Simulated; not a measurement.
## What other settings do to the phonons of BN (F-43m)

Wanted: the effect of changed and faulty phonon settings on BN (F-43m).

Main program and level: unnamed code; DFT PBE+D3(BJ), scalar-relativistic, plane waves, PAW.

### Step 1. The structure

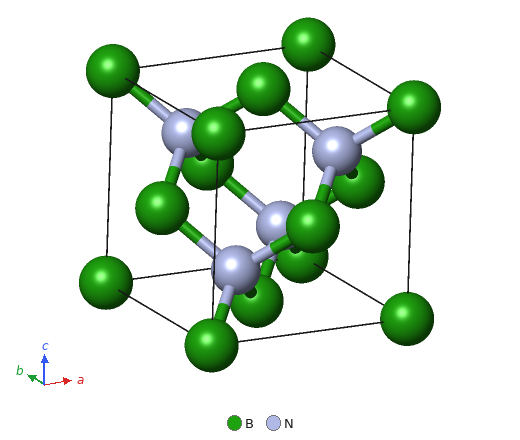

Start, viewed slightly off an axis; boron green, nitrogen light blue. This picture shows the conventional cell, with its axes. Bonds to atoms that aren't drawn are left out. Some periodic images of atoms are drawn too.

As a file:

```cif
data_structure
_symmetry_space_group_name_H-M 'F-43m'
_symmetry_Int_Tables_number 216
_cell_length_a 3.6065
_cell_length_b 3.6065
_cell_length_c 3.6065
_cell_angle_alpha 90.000
_cell_angle_beta 90.000
_cell_angle_gamma 90.000
_cell_volume 46.91
loop_
_atom_site_label
_atom_site_type_symbol
_atom_site_symmetry_multiplicity
_atom_site_Wyckoff_symbol
_atom_site_fract_x
_atom_site_fract_y
_atom_site_fract_z
_atom_site_occupancy
B1 B 4 a 0.00000 0.00000 0.00000 1
N1 N 4 c 0.25000 0.25000 0.25000 1
```

### Step 2. Phonons on a q mesh

The cell comes from relaxations at this level that are not shown. Stability and thermal properties need the whole zone. Linear response on a 4×4×4 q mesh gives force constants as far as a supercell of that size would.

Contents of input.yaml:

```yaml
crystal:
  lattice:
    - [0.0, 1.8032643345, 1.8032643345]
    - [1.8032643345, 0.0, 1.8032643345]
    - [1.8032643345, 1.8032643345, 0.0]
  atoms:
    - { symbol: B, position: [0.0, 0.0, 0.0] }
    - { symbol: "N", position: [0.75, 0.75, 0.75] }
kpoints:
  mp_grid: { grid: [12, 12, 12] }
hamiltonian:
  xc: pbe
  dispersion: d3bj
scf:
  occupations: { method: fixed }
output:
  eigenvalues: true
phonons:
  method: dfpt
  dielectric: true
  rigid_motions: translations
  raman: true
  qmesh: [4, 4, 4]
  temperatures: { t_max: 1000, t_step: 50 }
  qpath:
    path:
      - [[0.0, 0.0, 0.0], [-0.5, -0.5, 0.0], [-0.375, -0.375, 0.25]]
      - [[-0.375, 0.0, 0.375], [0.0, 0.0, 0.0], [0.0, 0.0, 0.5], [-0.5, -0.25, 0.25], [-0.5, -0.5, 0.0]]
    npoints: 10
```

Command:

```bash
$ dft run input.yaml --threads 4 --pin off --max-ram 7168MiB --backend cpu --events-out ev --progress --plain --runs-dir out
```

Numbers of over 12 decimals in the logs are rounded to 6 here.

Log:

```text
Warning: phonons: the dynamical matrix that this run interpolates holds no multipole term above the dipole-dipole one, and a site of this crystal is no centre of inversion, so its interpolated transverse optical and acoustic branches and sound speeds can stay off near Gamma, and the density of states and the thermodynamics with them. What a run solves at a wave vector of phonons.qpoints, Gamma apart, where the deck admits one, is free of this, and under fd what a larger phonons.supercell samples
Engine: dft, x86_64-unknown-linux-gnu
Pseudopotentials: kind: paw
Pseudopotential: B, paw, valence charge 3, recommended cutoff 420 eV (normal), B.paw
Pseudopotential: N, paw, valence charge 5, recommended cutoff 420 eV (normal), N.paw
Functional definition: PBE
  parameter kappa = 0.804
  parameter beta = 0.066725
  exchange = pbe_x(kappa = kappa, mu = beta*pi^2/3)
  correlation = pbe_c(beta = beta)
Crystal: 2 atoms, lattice volume = 11.728 Å³
Basis set: ecut = 420 eV, 259 PW (Γ), exchange–correlation on 36×36×36 points (8 copies of the dense FFT grid, shifted against one another)
Bands: 8, of which v1, the nominal top of the filled ones, is band 4 counted from 1 (3 counted from 0)
Symmetry: 24 space group operations
k-points: 280 of 1728 (irreducible under 4 space group operations, time reversal used)
Non-local potential: B, projectors of the file, l = 0: 2, l = 1: 2, l = 2: 1
Non-local potential: N, projectors of the file, l = 0: 2, l = 1: 2, l = 2: 1
PAW form: soft (Blöchl's): semilocal exchange-correlation on the pseudo side does not see the compensation charge
PAW one-centre angular grid: B, 110 points (default); XC on 64 Gauss nodes
PAW one-centre angular grid: N, 110 points (default); XC on 64 Gauss nodes
Initial density: superposition of atomic densities (neutral atoms: chi_scale 0, normalization atom), corrected by the library's trained network
Initial wavefunctions: pseudopotential atomic-orbital guess
Functional: x = pbe(κ = 0.804, μ = 0.219515), c = pbe(β = 0.066725)
SCF iter   1: F=—  HF=-542.693937 eV  |F-HF|=—  |Δ(HF+E_count)|=         —  Δρ=1.52e-3  dr2=1.24e-4  ethr=1.77e-3  ⟨swp⟩=3.9  Hψ=12705  notcnv=0  defer=446
preconditioner: auto → none  [insulator: Δε(μ)=4.480 eV  Ē_g=20.113 eV  n_scr=0 (ndim 8)  ℏωp=30.7 eV  f_vac=0.000  ε∞_Penn≈3.3]
SCF iter   2: F=—  HF=-542.694082 eV  |F-HF|=—  |Δ(HF+E_count)|=   1.45e-4  Δρ=8.15e-4  dr2=2.15e-5  ethr=1.55e-6  ⟨swp⟩=2.0  Hψ=6110  notcnv=0  defer=501
SCF iter   3: F=—  HF=-542.694135 eV  |F-HF|=—  |Δ(HF+E_count)|=   5.35e-5  Δρ=3.26e-4  dr2=5.34e-6  ethr=2.69e-7  ⟨swp⟩=2.5  Hψ=3461  notcnv=0  defer=266
SCF iter   4: F=—  HF=-542.694147 eV  |F-HF|=—  |Δ(HF+E_count)|=   1.21e-5  Δρ=2.29e-5  dr2=1.59e-8  ethr=6.67e-8  ⟨swp⟩=2.2  Hψ=3239  notcnv=0
SCF iter   5: F=—  HF=-542.694147 eV  |F-HF|=—  |Δ(HF+E_count)|=   6.48e-7  Δρ=7.70e-6  dr2=1.68e-9  ethr=1.99e-10  ⟨swp⟩=2.5  Hψ=3163  notcnv=0
SCF iter   6: F=-542.694147 eV  HF=-542.694147 eV  |F-HF|=8.07e-12  |Δ(HF+E_count)|=   4.94e-9  Δρ=7.76e-7  dr2=2.40e-11  ethr=1.25e-12  ⟨swp⟩=5.1  Hψ=13040  notcnv=0
SCF 1 converged in 6 iterations: F = -542.694147 eV  dr2 = 2.40e-11
  greatest PAW one-centre occupation: 0.788 electrons in one spin orbital (limit 2), on the N atom at site 1 (counted from 0), in its partial waves of l = 0
NSCF: frozen V_eff on 1 k-points
DFPT response loops at Γ: preconditioner auto → none (the input reference at scf.mixing.eps_inf says where Resta's filter doesn't serve); β = 0.50; Broyden in place of MSR1
── the response to a field inside a basis, on 12×12×12 k-points: an SCF that follows is theirs, and a resumed run solves both again ──
Bands: 5, of which v1, the nominal top of the filled ones, is band 4 counted from 1 (3 counted from 0)
k-points: 182
Initial density: handed on by an earlier stage of this run
Initial wavefunctions: pseudopotential atomic-orbital guess (no wavefunctions were taken with the density)
Eigensolver: Dense (182 Hₖ)
SCF iter   1: F=—  HF=-542.698860 eV  |F-HF|=—  |Δ(HF+E_count)|=         —  Δρ=7.65e-4  dr2=8.60e-6  ethr=1.00e-1
preconditioner: auto → none  [insulator: Δε(μ)=4.672 eV  Ē_g=16.483 eV  n_scr=0 (ndim 8)  ℏωp=30.7 eV  f_vac=0.000  ε∞_Penn≈4.5]
SCF iter   2: F=—  HF=-542.698873 eV  |F-HF|=—  |Δ(HF+E_count)|=   1.30e-5  Δρ=3.73e-4  dr2=2.09e-6  ethr=1.08e-7
SCF iter   3: F=—  HF=-542.698879 eV  |F-HF|=—  |Δ(HF+E_count)|=   5.08e-6  Δρ=1.07e-4  dr2=6.23e-7  ethr=2.61e-8
SCF iter   4: F=—  HF=-542.698879 eV  |F-HF|=—  |Δ(HF+E_count)|=   6.73e-9  Δρ=1.21e-5  dr2=5.16e-9  ethr=7.79e-9
SCF iter   5: F=-542.698879 eV  HF=-542.698879 eV  |F-HF|=2.55e-11  |Δ(HF+E_count)|=   2.87e-9  Δρ=9.82e-7  dr2=3.40e-11  ethr=6.45e-11
SCF 1 converged in 5 iterations: F = -542.698879 eV  dr2 = 3.40e-11
  greatest PAW one-centre occupation: 0.787 electrons in one spin orbital (limit 2), on the N atom at site 1 (counted from 0), in its partial waves of l = 0
DFPT response loops at Γ: mixed as the last ones told, above
DFPT response loops at Γ: mixed as the last ones told, above
DFPT response loops at Γ: mixed as the last ones told, above
NSCF: frozen V_eff on 72 k-points
NSCF: frozen V_eff on 1872 k-points
DFPT response loops at q = (0, 0, 0.25) (fractional): mixed as the last ones told, above
NSCF: frozen V_eff on 952 k-points
DFPT response loops at q = (0, 0, -0.5) (fractional): mixed as the last ones told, above
NSCF: frozen V_eff on 1020 k-points
DFPT response loops at q = (0, 0.25, 0.25) (fractional): mixed as the last ones told, above
NSCF: frozen V_eff on 3456 k-points
DFPT response loops at q = (0, 0.25, -0.5) (fractional): mixed as the last ones told, above
NSCF: frozen V_eff on 1872 k-points
DFPT response loops at q = (0, 0.25, -0.25) (fractional): mixed as the last ones told, above
NSCF: frozen V_eff on 560 k-points
DFPT response loops at q = (0, -0.5, -0.5) (fractional): mixed as the last ones told, above
NSCF: frozen V_eff on 1020 k-points
DFPT response loops at q = (0.25, -0.5, -0.25) (fractional): mixed as the last ones told, above
SCF converged after 6 iterations
Free energy (F): -542.694147 eV
Harris-Foulkes:  -542.694147 eV  (|F-HF|=8.07e-12)
Internal energy: -542.694147 eV  (E = F + TS)
E sigma→0 (E₀):  -542.694147 eV
Fermi energy:    11.293131 eV
--- Per-component energies (eV) ---
  E_band       = 27.067911
  E_kinetic    = 186.036105
  E_local      = -174.608705  (includes V_loc(G=0)·N_el)
  E_nonlocal   = 56.645144
  E_hartree    = 48.926143
  E_xc         = -93.550685
  E_vxc        = -116.367047  (∫ρ·V_xc dr)
  E_paw        = -206.494406  (= ΣΔE_a)
  E_vpaw       = -22.489984  (= ΣTr[D̂ρ^β])
  E_aug_tail   = 0.000104  (compensation charges beyond the density's cutoff)
  E_ewald      = -359.226455
  E_disp       = -0.421391  (pairwise vdW)
  E_smearing   = -0.000000  (= −TS)
  E_closure    = 0.000000  (closes the sum)
  Σ components = -542.694147   (vs F -542.694147, Δ=0.00e0)
--- Band table (eV; the first three rows and the last of 280) ---
  k-point 0: bands = ["-9.0186", "11.2931", "11.2931", "11.2931", "20.1578", "20.1578", "20.1578", "21.7294"]
  k-point 1: bands = ["-8.8485", "10.3786", "11.1125", "11.1125", "20.3731", "20.4340", "20.4340", "22.2912"]
  k-point 2: bands = ["-8.3446", "8.2685", "10.6693", "10.6693", "20.6982", "21.0741", "21.0741", "23.6177"]
  k-point 279: bands = ["-3.0745", "3.6764", "4.2769", "4.7415", "20.9291", "24.6737", "25.8479", "26.0612"]
--- Phonons (Γ-DFPT): 2 representative perturbations + reference, on 280 of 1728 k-points (Σ response iterations 6) ---
  k mesh reduced under 4 symmetry operations, with k and −k counted as one. Each operation leaves every solved perturbation unchanged. A smaller set is not considered because the run solves the response to a homogeneous field
  ASR residual: 2.334e-4 → 0.000e0 eV/Å²; symmetrization residual: 9.719e-7 eV/Å²
  pairwise dispersion correction: d3bj (s6 = 1.0, s8 = 0.7875, a1 = 0.4289, a2_bohr = 4.4407), with the weights of each atom's references fixed at the reference crystal's, and the forces and stress that the weights' published response gives there kept as a pressure on the atom's counted neighbours (hamiltonian.dispersion)
  ASR residual per site (eV/Å²): 3.50e-5 2.33e-4
  Γ frequencies (cm⁻¹): 0.00 0.00 0.00 1045.92 1045.92 1045.92
  ε∞ (high-frequency dielectric tensor):
        4.598848     0.000000     0.000000
       -0.000000     4.598848    -0.000000
        0.000000     0.000000     4.598848
  ε⁰ (static dielectric tensor: ions relaxed, cell fixed):
        6.885353     0.000000     0.000000
       -0.000000     6.885353    -0.000000
        0.000000    -0.000000     6.885353
  ε⁰ − ε∞ (ionic part):
        2.286505     0.000000     0.000000
        0.000000     2.286505    -0.000000
        0.000000    -0.000000     2.286505
  softest optical mode at Γ: 1045.92 cm⁻¹; the repairs (sum rule, projections) moved no ω² at Γ by more than (2.16 cm⁻¹)²
  Born effective charges Z* (e; rows j = field, columns β = displacement):
    site 0:
         1.90717   -0.00000    0.00000
         0.00000    1.90717    0.00000
         0.00000   -0.00000    1.90717
    site 1:
        -1.90717    0.00000   -0.00000
        -0.00000   -1.90717   -0.00000
        -0.00000    0.00000   -1.90717
  Z* charge neutrality: 6.951e-6 e pre-enforcement
  k-mesh period / interband length: 30.6 Å / 1.29 Å = 23.66 at k = (0.0000, 0.0000, 0.0000), direct gap 8.865 eV — 14 or more, which is no proof of convergence
  Raman tensors (in the event stream and the table raman_tensors.tsv): an entry may err by 1.1e-3 Å², one of the second-order susceptibility by 4.2e-3 pm/V (basis, points and sum rule); their sum over the sites missed zero by 3.352e-6 Å² ahead of its enforcement
  optical modes at Γ without the LO–TO term, one row a degenerate level:
      ω (cm⁻¹)  modes    IR ((D/Å)²/amu)  static Raman (Å⁴/amu)  depolarisation
       1045.92      3            41.2613                21.7301           0.750
  optical modes at Γ + LO–TO along q̂ = [1.0000, 0.0000, 0.0000]:
      ω (cm⁻¹)  modes    IR ((D/Å)²/amu)  static Raman (Å⁴/amu)  depolarisation
       1045.92      2            27.5075                14.4868           0.750
       1279.79      1            13.7538                15.1361           0.750
  optical modes at Γ + LO–TO along q̂ = [0.0000, 1.0000, 0.0000]:
      ω (cm⁻¹)  modes    IR ((D/Å)²/amu)  static Raman (Å⁴/amu)  depolarisation
       1045.92      2            27.5075                14.4868           0.750
       1279.79      1            13.7538                15.1361           0.750
  optical modes at Γ + LO–TO along q̂ = [0.0000, 0.0000, 1.0000]:
      ω (cm⁻¹)  modes    IR ((D/Å)²/amu)  static Raman (Å⁴/amu)  depolarisation
       1045.92      2            27.5075                14.4868           0.750
       1279.79      1            13.7538                15.1361           0.750
--- Phonons (arbitrary-q DFPT): 8 irreducible q on the 4×4×4 mesh ---
  q = [0.0000, 0.0000, 0.0000] (star 1, of the zone-centre solve; hermiticity 7.92e-8, symmetrization 2.41e-15): 0.00 0.00 0.00 1045.92 1045.92 1045.92
  q = [0.0000, 0.0000, 0.2500] (star 8, 2 solved perturbations on 936 of 1728 k-point pairs; hermiticity 4.16e-8, symmetrization 8.48e-15): 351.52 351.52 630.32 1014.46 1014.46 1242.98
  q = [0.0000, 0.0000, -0.5000] (star 4, 2 solved perturbations on 476 of 1728 k-point pairs; hermiticity 2.54e-8, symmetrization 9.42e-15): 484.34 484.34 974.41 986.88 986.88 1133.73
  q = [0.0000, 0.2500, 0.2500] (star 6, 4 solved perturbations in 1608 linear systems a pass and spin channel, the states on 510 of 1728 k-point pairs; hermiticity 3.55e-8, symmetrization 8.38e-15): 471.92 471.92 650.06 995.08 995.08 1255.06
  q = [0.0000, 0.2500, -0.5000] (star 24, 4 solved perturbations in 5328 linear systems a pass and spin channel, the states on 1728 of 1728 k-point pairs; hermiticity 1.61e-8, symmetrization 2.02e-15): 602.25 718.47 882.87 948.90 990.53 1124.34
  q = [0.0000, 0.2500, -0.2500] (star 12, 4 solved perturbations in 2892 linear systems a pass and spin channel, the states on 936 of 1728 k-point pairs; hermiticity 2.47e-8, symmetrization 3.53e-15): 529.29 689.84 786.44 963.67 1023.30 1140.82
  q = [0.0000, -0.5000, -0.5000] (star 3, 4 solved perturbations in 886 linear systems a pass and spin channel, the states on 280 of 1728 k-point pairs; hermiticity 1.92e-8, symmetrization 2.96e-15): 697.75 697.75 908.36 908.36 1012.20 1153.11
  q = [0.2500, -0.5000, -0.2500] (star 6, 4 solved perturbations in 1544 linear systems a pass and spin channel, the states on 510 of 1728 k-point pairs; hermiticity 4.95e-9, symmetrization 5.62e-15): 777.88 807.72 875.90 969.84 976.90 1007.39
  sum rule: each row above includes the acoustic sum rule's correction from the zone centre's row sums; it moved no ω² by more than (2.13 cm⁻¹)²
  mesh force constants: q→R imaginary residual 1.98e-18; ASR residual 2.334e-4 → 0.000e0 eV/Å²; symmetrization residual 2.842e-14 eV/Å²
  interpolated dispersion: 63 rows × 6 modes
  density of states and harmonic sums: on the 32×32×32 q-mesh, interpolated from the force constants of a 4×4×4 supercell (with the dipole–dipole term)
  largest difference from the sums on the solved wave vectors: F 5.32e-3 eV, S 9.47e-6 and C_V 3.93e-6 eV/K
  zero-point energy: 0.316313 eV/cell   skipped modes (ω ≤ 0): 3   left out of the sums: 1.53e-5 of the cell's modes: C_V's classical limit lies that fraction below 3 k_B per atom; for a crystal, a wire or a layer, F and S can be off by more, and a phonons.interpolated_qmesh denser along its periods is the remedy for the sampling
```

Elapsed: 85 s, on 4 threads of Intel Xeon 6975P-C (Granite Rapids), shared host; peak memory 0.95 GiB.

Numbers from this step:

```
gap on the k-mesh                                       : 4.479 eV
volume per atom                                         : 5.864 Å³
sum-rule residual before enforcement                    : 2.33e-4 eV/Å²
miss of the charge sum rule                             : 6.95e-6 e
lowest frequency on the path                            : 0 cm⁻¹
point group                                             : -43m
highest frequency on the path or at a solved wavevector : 1280 cm⁻¹
mean frequency                                          : 850.4 cm⁻¹
Debye temperature (second moment)                       : 1638 K
logarithmic mean frequency                              : 810.6 cm⁻¹
highest optical mode at the zone centre (no LO-TO term) : 1046 cm⁻¹
lowest optical zone-centre mode                         : 1046 cm⁻¹
mean high-frequency dielectric constant                 : 4.599
largest Born charge (third of the trace)                : 1.907 e
mean static dielectric constant                         : 6.885
top of the zone-centre spectrum with the field          : 1280 cm⁻¹
```

Frequencies (cm⁻¹) solved at each irreducible wavevector; negative means imaginary. Frequencies by wavevector, by row:

```csv
q in reciprocal lattice units,star,mode 1,mode 2,mode 3,mode 4,mode 5,mode 6
0 0 0,1,0,0,0,1046,1046,1046
0 0 0.25,8,351.5,351.5,630.3,1014,1014,1243
0 0 -0.5,4,484.3,484.3,974.4,986.9,986.9,1134
0 0.25 0.25,6,471.9,471.9,650.1,995.1,995.1,1255
0 0.25 -0.5,24,602.2,718.5,882.9,948.9,990.5,1124
0 0.25 -0.25,12,529.3,689.8,786.4,963.7,1023,1141
0 -0.5 -0.5,3,697.8,697.8,908.4,908.4,1012,1153
0.25 -0.5 -0.25,6,777.9,807.7,875.9,969.8,976.9,1007
```

Symmetry leaves 8 wavevectors to solve. The lowest mode among them, the acoustic zeros apart, lies at q = (0, 0, 0.25) and is real, 352 cm⁻¹.

[end of part 1 of 2]

[Logs are printed without paths, hosts, clocks, repeated set-up lines and the standing remarks that a program may print on its own settings, such as how far it seeks lower states.]

[Hosts, paths, dates, database ids (printed as entryN), source tags and the programs' standing remarks are cut or masked in the printed files.]
